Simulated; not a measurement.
# Optical response of a layer of GaO (model structure)

A sheet has no bulk dielectric constant, so the results for GaO (model structure) are given per area. The cell was made here by substitution or stacking, whether or not such a phase is known.

Main program and level: unnamed code; DFT, PBE, plane-wave PAW, default files, scalar-relativistic, independent-particle optical response without local fields.

### Step 1. The structure

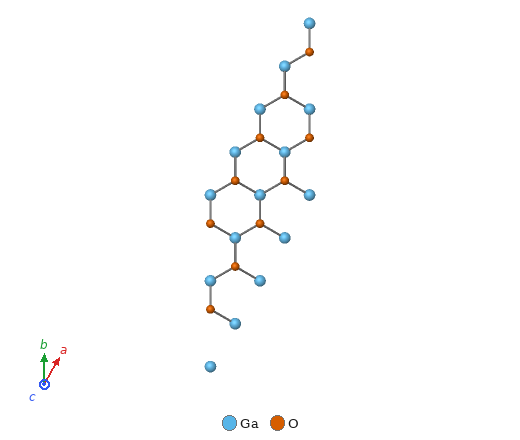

The starting structure, seen from above (gallium blue, oxygen orange). 4×2×1 cells are drawn. Some periodic images of atoms are drawn too.

The cell holds 4 atoms: 2 Ga and 2 O. Cell: a = 3.031 Å, b = 5.249 Å, c = 31.662 Å, α = 90.0°, β = 90.0°, γ = 30.0°. All S replaced by O in a single layer of GaS. Vacuum lies along c. The height across the vacuum is the one that the program set for its solve, not the one typed.

### Step 2. Relaxation

The structure was built or cut out here, so it is relaxed before any spectrum is computed.

This step: DFT, PBE, plane-wave PAW, default files, scalar-relativistic, relaxation.

input.yaml reads:

```yaml
crystal:
  lattice:
    - [3.0306674, 0.0, 0.0]
    - [4.5460011, 2.62463496, 0.0]
    - [0.0, 0.0, 20.65]
  atoms:
    - { symbol: Ga, position: [0.0, 0.0, 0.55076341] }
    - { symbol: Ga, position: [0.0, 0.0, 0.44923659] }
    - { symbol: O, position: [0.0, 0.66666667, 0.59518139] }
    - { symbol: O, position: [0.0, 0.66666667, 0.40481861] }
  periodic: [true, true, false]
kpoints:
  mp_grid: { grid: [17, 17, 1] }
scf:
  occupations: { method: fermi_dirac, width: 0.05 }
hamiltonian:
  xc: pbe
  pseudopotentials: { kind: paw }
output:
  forces: true
  stress: true
relax:
  f_tol: 0.02
  max_steps: 50
  cell: {}
```

Command:

```console
$ dft run input.yaml --threads 4 --pin off --max-ram 8192MiB --backend cpu --events-out ev --progress --plain --runs-dir out
```

Numbers of over 12 decimals in the logs are rounded to 6 here.

What it wrote:

```text
Warning: crystal.periodic: the lattice vector that does not repeat stood 0.000° off the slab's normal, 20.650 Å along it as the deck builds it. The run solves the slab on a vector along the normal, 31.662 Å long, with every atom where it was (on the deck's vector they left 16.72 Å outside them, and the widest stretch free of ions among them is 2.10 Å). A fractional position that the run reports is one of the run's ce [...]
crystal.periodic: the lattice vector that does not repeat stood 0.000° off the slab's normal, 20.650 Å along it as the deck builds it. The run solves the slab on a vector along the normal, 31.662 Å long, with every atom where it was (on the deck's vector they left 16.72 Å outside them, and the widest stretch free of ions among them is 2.10 Å). A fractional position that the run reports is one of the run's cell, which [...]
Engine: dft, aarch64-unknown-linux-gnu
Pseudopotentials: kind: paw
Pseudopotential: Ga, paw, valence charge 13, recommended cutoff 420 eV (normal), Ga.paw
Pseudopotential: O, paw, valence charge 6, recommended cutoff 420 eV (normal), O.paw
Functional definition: PBE
  parameter kappa = 0.804
  parameter beta = 0.066725
  exchange = pbe_x(kappa = kappa, mu = beta*pi^2/3)
  correlation = pbe_c(beta = beta)
Crystal: 4 atoms, lattice volume = 251.852 Å³
Basis set: ecut = 420 eV, 4869 PW (Γ), exchange–correlation on 48×72×432 points (8 copies of the dense FFT grid, shifted against one another)
Bands: 23, of which v1, the nominal top of the filled ones, is band 19 counted from 1 (18 counted from 0)
Symmetry: 12 space group operations
Space group: P-6m2 (ITA 187), of the structure as read, at distance tolerance 6.3e-5 Å
k-points: 33 of 289 (time reversal used)
Non-local potential: Ga, projectors of the file, l = 0: 2, l = 1: 2, l = 2: 3, l = 3: 1
Non-local potential: O, projectors of the file, l = 0: 2, l = 1: 2, l = 2: 1
PAW form: soft (Blöchl's): semilocal exchange-correlation on the pseudo side does not see the compensation charge
PAW one-centre angular grid: Ga, 590 points (default); XC on 64 Gauss nodes
PAW one-centre angular grid: O, 110 points (default); XC on 64 Gauss nodes
Initial density: superposition of atomic densities (neutral atoms: chi_scale 0, normalization atom), corrected by the library's trained network
Initial wavefunctions: pseudopotential atomic-orbital guess
Functional: x = pbe(κ = 0.804, μ = 0.219515), c = pbe(β = 0.066725)
SCF iter   1: F=—  HF=-8700.597972 eV  |F-HF|=—  |Δ(HF+E_count)|=         —  Δρ=2.02e-3  dr2=7.57e-3  ethr=1.77e-3  ⟨swp⟩=11.6  Hψ=5435  notcnv=0
preconditioner: auto → Resta (q_TF=auto, 1.991 Å⁻¹)  ε∞=1.8  [insulator: Δε(μ)=2.546 eV  Ē_g=16.242 eV  σ=0.050 eV  W_gap=1.00  n_scr=20 (ndim 8)  ℏωp=14.4 eV  f_vac=0.785  D(μ)=0.00/eV (n_scr^D=0)  ε∞_Penn≈1.8  vacuum switching on, ρ_ref=1.9e-2 e/Å³]
SCF iter   2: F=—  HF=-8700.597971 eV  |F-HF|=—  |Δ(HF+E_count)|=   1.31e-6  Δρ=9.66e-4  dr2=1.94e-3  ethr=1.99e-5  ⟨swp⟩=3.3  Hψ=2364  notcnv=0
SCF iter   3: F=—  HF=-8700.598377 eV  |F-HF|=—  |Δ(HF+E_count)|=   4.07e-4  Δρ=5.01e-4  dr2=6.46e-4  ethr=5.11e-6  ⟨swp⟩=3.5  Hψ=1619  notcnv=0
SCF iter   4: F=—  HF=-8700.598788 eV  |F-HF|=—  |Δ(HF+E_count)|=   4.11e-4  Δρ=1.30e-4  dr2=2.11e-5  ethr=1.70e-6  ⟨swp⟩=3.7  Hψ=1491  notcnv=0
SCF iter   5: F=—  HF=-8700.598905 eV  |F-HF|=—  |Δ(HF+E_count)|=   1.17e-4  Δρ=2.31e-5  dr2=8.49e-7  ethr=5.54e-8  ⟨swp⟩=3.5  Hψ=1786  notcnv=0
SCF iter   6: F=—  HF=-8700.598908 eV  |F-HF|=—  |Δ(HF+E_count)|=   3.24e-6  Δρ=8.84e-6  dr2=1.16e-7  ethr=2.63e-10  ⟨swp⟩=7.9  Hψ=4581  notcnv=0
SCF iter   7: F=-8700.598908 eV  HF=-8700.598908 eV  |F-HF|=3.58e-9  |Δ(HF+E_count)|=   3.53e-8  Δρ=2.41e-6  dr2=9.65e-9  ethr=2.63e-10  ⟨swp⟩=5.4  Hψ=3351  notcnv=0
SCF 1 converged in 7 iterations: F = -8700.598908 eV  dr2 = 9.65e-9
  greatest PAW one-centre occupation: 0.995 electrons in one spin orbital (limit 2), on the Ga atom at site 1 (counted from 0), in its partial waves of l = 2
relax step   1: F+E_penalty+E_count = -8700.59890825 eV  Δ(F+E_penalty+E_count) = +0.000e0 eV  max|allowed force component| = 6.606e0 eV/Å  Δτ_max = 0.0000 Å  P = -0.115 N/m  Ω = 251.852 Å³  fix = [c, alpha, beta]  reactions: c -0.000 N/m  (7 SCF iters, dr2 threshold 1.00e-7 eV, accepted)
Crystal: 4 atoms, lattice volume = 266.948 Å³
Basis set: ecut = 420 eV, 5145 PW (Γ), exchange–correlation on 48×72×432 points (8 copies of the dense FFT grid, shifted against one another)
Initial density: handed on by an earlier stage of this run
Initial wavefunctions: those handed on with the density
iter 1 solved again at ethr=3.13e-4 eV; its pass at ethr=3.10e-3 eV (dr2=1.19e-1 eV) is discarded
SCF iter   1: F=—  HF=-8701.598926 eV  |F-HF|=—  |Δ(HF+E_count)|=         —  Δρ=9.73e-3  dr2=1.19e-1  ethr=3.13e-4  ⟨swp⟩=2.0  Hψ=6328  notcnv=0
preconditioner: auto → Resta (q_TF=auto, 1.971 Å⁻¹)  ε∞=1.7  [insulator: Δε(μ)=1.917 eV  Ē_g=16.257 eV  σ=0.050 eV  W_gap=1.00  n_scr=18 (ndim 8)  ℏωp=14.0 eV  f_vac=0.783  D(μ)=0.00/eV (n_scr^D=0)  ε∞_Penn≈1.7  vacuum switching on, ρ_ref=1.9e-2 e/Å³]
SCF iter   2: F=—  HF=-8701.569099 eV  |F-HF|=—  |Δ(HF+E_count)|=   2.98e-2  Δρ=4.45e-3  dr2=1.60e-2  ethr=3.13e-4  ⟨swp⟩=3.7  Hψ=1578  notcnv=0
SCF iter   3: F=—  HF=-8701.568082 eV  |F-HF|=—  |Δ(HF+E_count)|=   1.02e-3  Δρ=1.80e-3  dr2=7.23e-3  ethr=4.21e-5  ⟨swp⟩=3.3  Hψ=1896  notcnv=0
SCF iter   4: F=—  HF=-8701.566141 eV  |F-HF|=—  |Δ(HF+E_count)|=   1.94e-3  Δρ=5.57e-4  dr2=6.30e-4  ethr=1.90e-5  ⟨swp⟩=2.5  Hψ=1518  notcnv=0
SCF iter   5: F=—  HF=-8701.566134 eV  |F-HF|=—  |Δ(HF+E_count)|=   6.76e-6  Δρ=1.82e-4  dr2=4.71e-5  ethr=1.66e-6  ⟨swp⟩=3.1  Hψ=1544  notcnv=0
SCF iter   6: F=—  HF=-8701.566191 eV  |F-HF|=—  |Δ(HF+E_count)|=   5.67e-5  Δρ=5.34e-5  dr2=4.23e-6  ethr=1.24e-7  ⟨swp⟩=3.2  Hψ=1616  notcnv=0
SCF iter   7: F=-8701.566194 eV  HF=-8701.566194 eV  |F-HF|=6.72e-8  |Δ(HF+E_count)|=   3.73e-6  Δρ=6.25e-6  dr2=6.13e-8  ethr=1.05e-9  ⟨swp⟩=5.0  Hψ=4617  notcnv=0
SCF 2 converged in 7 iterations: F = -8701.566194 eV  dr2 = 6.13e-8
  greatest PAW one-centre occupation: 0.996 electrons in one spin orbital (limit 2), on the Ga atom at site 1 (counted from 0), in its partial waves of l = 2
relax step   2: F+E_penalty+E_count = -8701.56619444 eV  Δ(F+E_penalty+E_count) = -9.673e-1 eV  max|allowed force component| = 1.674e0 eV/Å  Δτ_max = 0.1276 Å  P = -3.007 N/m  Ω = 266.948 Å³  energy of the carried Pulay correction = -1.056e-2 eV  fix = [c, alpha, beta]  reactions: c -0.000 N/m  (7 SCF iters, dr2 threshold 4.00e-7 eV, accepted)
Crystal: 4 atoms, lattice volume = 265.354 Å³
iter 1 solved again at ethr=2.50e-5 eV; its pass at ethr=3.10e-3 eV (dr2=9.49e-3 eV) is discarded
SCF iter   1: F=—  HF=-8701.659458 eV  |F-HF|=—  |Δ(HF+E_count)|=         —  Δρ=3.24e-3  dr2=9.49e-3  ethr=2.50e-5  ⟨swp⟩=2.7  Hψ=5470  notcnv=0
preconditioner: auto → Resta (q_TF=auto, 1.973 Å⁻¹)  ε∞=1.8  [insulator: Δε(μ)=1.740 eV  Ē_g=16.155 eV  σ=0.050 eV  W_gap=1.00  n_scr=18 (ndim 8)  ℏωp=14.1 eV  f_vac=0.781  D(μ)=0.00/eV (n_scr^D=0)  ε∞_Penn≈1.8  vacuum switching on, ρ_ref=1.9e-2 e/Å³]
SCF iter   2: F=—  HF=-8701.658157 eV  |F-HF|=—  |Δ(HF+E_count)|=   1.30e-3  Δρ=1.51e-3  dr2=2.07e-3  ethr=2.50e-5  ⟨swp⟩=3.0  Hψ=1538  notcnv=0
SCF iter   3: F=—  HF=-8701.658356 eV  |F-HF|=—  |Δ(HF+E_count)|=   1.99e-4  Δρ=7.73e-4  dr2=1.28e-3  ethr=5.44e-6  ⟨swp⟩=3.5  Hψ=1575  notcnv=0
SCF iter   4: F=—  HF=-8701.658132 eV  |F-HF|=—  |Δ(HF+E_count)|=   2.24e-4  Δρ=1.27e-4  dr2=2.57e-5  ethr=3.37e-6  ⟨swp⟩=2.2  Hψ=1217  notcnv=0
SCF iter   5: F=—  HF=-8701.658141 eV  |F-HF|=—  |Δ(HF+E_count)|=   9.28e-6  Δρ=5.64e-5  dr2=4.86e-6  ethr=6.77e-8  ⟨swp⟩=3.5  Hψ=1976  notcnv=0
SCF iter   6: F=-8701.658143 eV  HF=-8701.658143 eV  |F-HF|=9.67e-8  |Δ(HF+E_count)|=   1.46e-6  Δρ=1.45e-5  dr2=3.12e-7  ethr=1.05e-9  ⟨swp⟩=5.8  Hψ=4619  notcnv=0
SCF 3 converged in 6 iterations: F = -8701.658143 eV  dr2 = 3.12e-7
relax step   3: F+E_penalty+E_count = -8701.65814271 eV  Δ(F+E_penalty+E_count) = -9.195e-2 eV  max|allowed force component| = 6.837e-1 eV/Å  Δτ_max = 0.0403 Å  P = -1.561 N/m  Ω = 265.354 Å³  energy of the carried Pulay correction = -9.473e-3 eV  fix = [c, alpha, beta]  reactions: c -0.000 N/m  (6 SCF iters, dr2 threshold 4.00e-7 eV, accepted)
[...]
relax step   4: F+E_penalty+E_count = -8701.68231269 eV  Δ(F+E_penalty+E_count) = -2.417e-2 eV  max|allowed force component| = 8.381e-2 eV/Å  Δτ_max = 0.0444 Å  P = -0.042 N/m  Ω = 262.831 Å³  energy of the carried Pulay correction = -7.740e-3 eV  fix = [c, alpha, beta]  reactions: c -0.000 N/m  (7 SCF iters, dr2 threshold 4.00e-7 eV, accepted)
[...]
relax step   5: F+E_penalty+E_count = -8701.68316122 eV  Δ(F+E_penalty+E_count) = -8.485e-4 eV  max|allowed force component| = 1.204e-2 eV/Å  Δτ_max = 0.0090 Å  P = -0.027 N/m  Ω = 262.843 Å³  energy of the carried Pulay correction = -7.748e-3 eV  fix = [c, alpha, beta]  reactions: c -0.000 N/m  (5 SCF iters, dr2 threshold 4.00e-7 eV, accepted)
[...]
relax step   6: F+E_penalty+E_count = -8701.69277069 eV  Δ(F+E_penalty+E_count) = -9.609e-3 eV  max|allowed force component| = 9.816e-3 eV/Å  Δτ_max = 0.0000 Å  P = +0.176 N/m  Ω = 262.843 Å³  fix = [c, alpha, beta]  reactions: c +0.000 N/m  stress off target by 1.76e-1 N/m on what of the cell is left free  SCF on the basis re-selected at this cell (its energy is not comparable with the rows above)  (7 SCF iters)
[...]
relax step   7: F+E_penalty+E_count = -8701.69251651 eV  Δ(F+E_penalty+E_count) = +2.542e-4 eV  max|allowed force component| = 5.066e-3 eV/Å  Δτ_max = 0.0024 Å  P = +0.014 N/m  Ω = 263.382 Å³  energy of the carried Pulay correction = -3.595e-4 eV  fix = [c, alpha, beta]  reactions: c +0.000 N/m  (5 SCF iters, dr2 threshold 3.99e-8 eV, accepted)
iter 1 solved again at ethr=2.15e-7 eV; its pass at ethr=3.10e-3 eV (dr2=8.17e-5 eV) is discarded
SCF iter   1: F=—  HF=-8701.691699 eV  |F-HF|=—  |Δ(HF+E_count)|=         —  Δρ=5.79e-5  dr2=2.32e-7  ethr=2.15e-7  ⟨swp⟩=5.2  Hψ=8095  notcnv=0
preconditioner: auto → Resta (q_TF=auto, 1.976 Å⁻¹)  ε∞=1.8  [insulator: Δε(μ)=1.608 eV  Ē_g=16.130 eV  σ=0.050 eV  W_gap=1.00  n_scr=18 (ndim 8)  ℏωp=14.1 eV  f_vac=0.780  D(μ)=0.00/eV (n_scr^D=0)  ε∞_Penn≈1.8  vacuum switching on, ρ_ref=1.9e-2 e/Å³]
SCF iter   2: F=—  HF=-8701.692404 eV  |F-HF|=—  |Δ(HF+E_count)|=   7.05e-4  Δρ=2.90e-5  dr2=6.15e-8  ethr=6.12e-10  ⟨swp⟩=3.9  Hψ=2075  notcnv=0
SCF iter   3: F=—  HF=-8701.692848 eV  |F-HF|=—  |Δ(HF+E_count)|=   4.44e-4  Δρ=4.50e-6  dr2=3.31e-8  ethr=1.62e-10  ⟨swp⟩=3.3  Hψ=1635  notcnv=0
SCF iter   4: F=—  HF=-8701.692863 eV  |F-HF|=—  |Δ(HF+E_count)|=   1.49e-5  Δρ=7.78e-7  dr2=5.69e-10  ethr=8.70e-11  ⟨swp⟩=3.5  Hψ=1774  notcnv=0
SCF iter   5: F=—  HF=-8701.692865 eV  |F-HF|=—  |Δ(HF+E_count)|=   2.28e-6  Δρ=1.68e-7  dr2=8.62e-11  ethr=1.50e-12  ⟨swp⟩=3.5  Hψ=1705  notcnv=0
SCF iter   6: F=-8701.692865 eV  HF=-8701.692865 eV  |F-HF|=1.96e-8  |Δ(HF+E_count)|=   5.74e-8  Δρ=6.53e-8  dr2=1.32e-11  ethr=1.00e-12  ⟨swp⟩=9.0  Hψ=5055  notcnv=0
SCF 8 converged in 6 iterations: F = -8701.692865 eV  dr2 = 1.32e-11
relax step   8: F+E_penalty+E_count = -8701.69286504 eV  Δ(F+E_penalty+E_count) = -3.485e-4 eV  max|allowed force component| = 5.216e-3 eV/Å  Δτ_max = 0.0000 Å  P = +0.018 N/m  Ω = 263.382 Å³  fix = [c, alpha, beta]  reactions: c +0.000 N/m  stress off target by 1.77e-2 N/m on what of the cell is left free  SCF on the basis re-selected at this cell (its energy is not comparable with the rows above)  (6 SCF iters)
basis re-selected at this cell: Δ(F+E_penalty+E_count) = -3.485e-4 eV, ΔP = +0.004 N/m vs the last step (what re-selecting the basis moved, of the pressure what is left beyond the Pulay correction that the steps carried, after the strain that the cell walked since its last selection, with what the two solves' SCF thresholds leave and, on support functions, any second-order correction that the steps lacked; it is no m [...]
SCF converged after 6 iterations
Free energy (F): -8701.692865 eV
Harris-Foulkes:  -8701.692865 eV  (|F-HF|=1.96e-8)
Internal energy: -8701.692865 eV  (E = F + TS)
E sigma→0 (E₀):  -8701.692865 eV
Entropy (-TS):   -0.000000 eV (-0.000 meV/atom)
Fermi energy:    -6.031894 eV
--- Per-component energies (eV) ---
  E_band       = -650.703955
  E_kinetic    = 579.554098
  E_local      = -100240.931216  (includes V_loc(G=0)·N_el)
  E_nonlocal   = 952.754315
  E_hartree    = 49632.987520
  E_xc         = -283.278365
  E_vxc        = -301.336495  (∫ρ·V_xc dr)
  E_paw        = -4301.351983  (= ΣΔE_a)
  E_vpaw       = -906.725180  (= ΣTr[D̂ρ^β])
  E_aug_tail   = 0.004692  (compensation charges beyond the density's cutoff)
  E_ewald      = 44958.568075
  E_smearing   = -0.000000  (= −TS)
  E_closure    = -0.000000  (closes the sum)
  Σ components = -8701.692865   (vs F -8701.692865, Δ=0.00e0)
--- Forces (eV/Å), atoms counted from 1 ---
  atom   1  Ga    -0.00000000    -0.00000000    -0.00478092
  atom   2  Ga    -0.00000000    -0.00000000     0.00478092
  atom   3  O     -0.00000000    -0.00000000     0.00521557
  atom   4  O     -0.00000000    -0.00000000    -0.00521557
  max |Σ_I F_I| component: 4.21e-16 eV/Å
--- 2D stress c σ (N/m, compression-positive) ---
        0.017739      -0.000000      -0.000000
       -0.000000       0.017739      -0.000000
       -0.000000      -0.000000       0.000000
  P = ½ c Tr σ = 0.0177 N/m
--- Relaxed structure (6 steps of the walk, 6 accepted, 2 SCFs on fresh bases) ---
  F+E_penalty+E_count = -8701.69286504 eV   max|allowed force component| = 5.216e-3 eV/Å   (the final SCF, on the basis selected at the relaxed cell)
  cell:  # Å, volume = 263.3822 Å³
    - [3.099266, 2.324071577779095e-16, 0]
    - [4.648899, 2.684043, 0]
    - [0, 0, 31.661982814]
  atoms:
    - { symbol: Ga, position: [-2.1572815742970392e-18, 1.994190472435225e-17, 0.365652] }
    - { symbol: Ga, position: [2.1572815742970454e-18, 1.7065529291956193e-17, 0.286550] }
    - { symbol: O, position: [-2.220446049250313e-16, 0.666667, 0.388782] }
    - { symbol: O, position: [-2.220446049250313e-16, 0.666667, 0.263420] }
```

Elapsed: 30 s, on 4 threads of Arm Neoverse V2, shared host; peak memory 0.63 GiB.

With the open boundary the program solves in a cell lengthened to 31.7 Å along the normal; volumes below are of that cell.

The steps of the relaxation:

| step | energy less that of the first step (eV) | largest force component (eV/Å) | volume (Å³) |
| --- | --- | --- | --- |
| 1 | 0.0000 | 6.6062 | 251.85 |
| 2 | -0.9673 | 1.6739 | 266.95 |
| 3 | -1.0592 | 0.6837 | 265.35 |
| 4 | -1.0834 | 0.0838 | 262.83 |
| 5 | -1.0843 | 0.0120 | 262.84 |
| 6* | -1.0939 | 0.0098 | 262.84 |
| 7 | -1.0936 | 0.0051 | 263.38 |
| 8* | -1.0940 | 0.0052 | 263.38 |

Relaxation steps marked * repeat the geometry before them on a plane-wave basis chosen anew for their cell, so energy and pressure can jump there.

The run keeps the 12 symmetry operations that it works with, so distortions that break them were not tested.

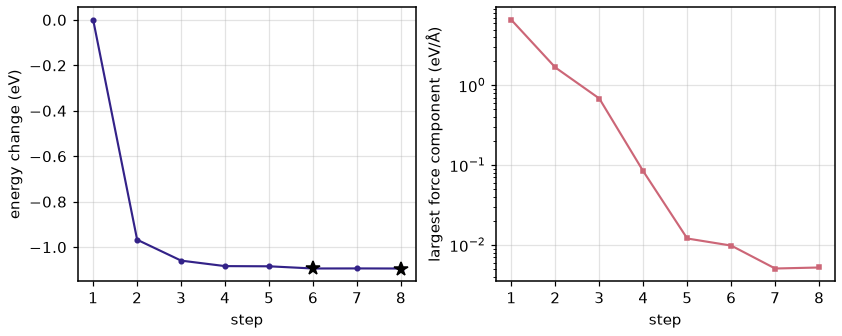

Energy and largest force along the relaxation. Stars mark steps on a basis chosen anew.

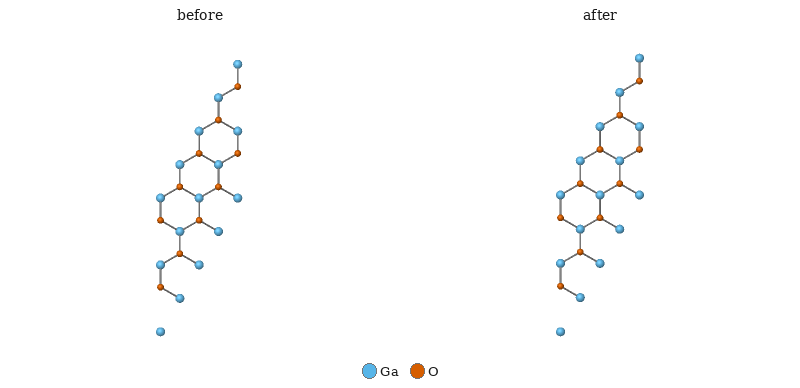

Before and after, at one scale.

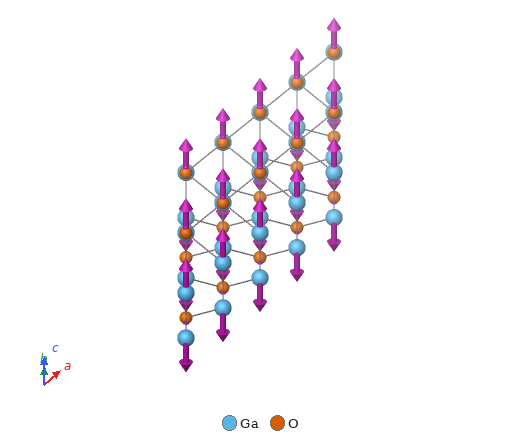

Displacements in the relaxation, exaggerated, measured against the changing cell; the longest in the cell stands for 0.20 Å. 4×2×1 cells are drawn. Some periodic images of atoms are drawn too.

| cell as run | before | after | change |
| --- | --- | --- | --- |
| a (Å) | 3.031 | 3.099 | +2.3 % |
| b (Å) | 5.249 | 5.368 | +2.3 % |

The atoms that moved most (Å, along periodic axes as changes of fractional coordinates times the final cell, across vacuum about the mean position):

| atom | dx | dy | dz | length |
| --- | --- | --- | --- | --- |
| Ga2 | 0.000 | 0.000 | -0.204 | 0.204 |
| Ga1 | 0.000 | 0.000 | 0.204 | 0.204 |
| O3 | 0.000 | 0.000 | 0.019 | 0.019 |
| O4 | 0.000 | 0.000 | -0.019 | 0.019 |

The relaxed structure:

```xyz
4
Lattice="3.0993 0.0000 0.0000 4.6489 2.6840 0.0000 0.0000 0.0000 31.6620" Properties=species:S:1:pos:R:3
Ga    0.0000    0.0000   11.5773
Ga    0.0000    0.0000    9.0727
O     3.0993    1.7894   12.3096
O     3.0993    1.7894    8.3404
```

The relaxation ends with a largest force component of 0.0052 eV/Å.

(Continued in part 2 of 2.)

[Logs are printed without paths, hosts, clocks, repeated set-up lines and the standing remarks that a program may print on its own settings, such as how far it seeks lower states.]

[Hosts, paths, dates, database ids (printed as entryN), source tags and the programs' standing remarks are cut or masked in the printed files.]
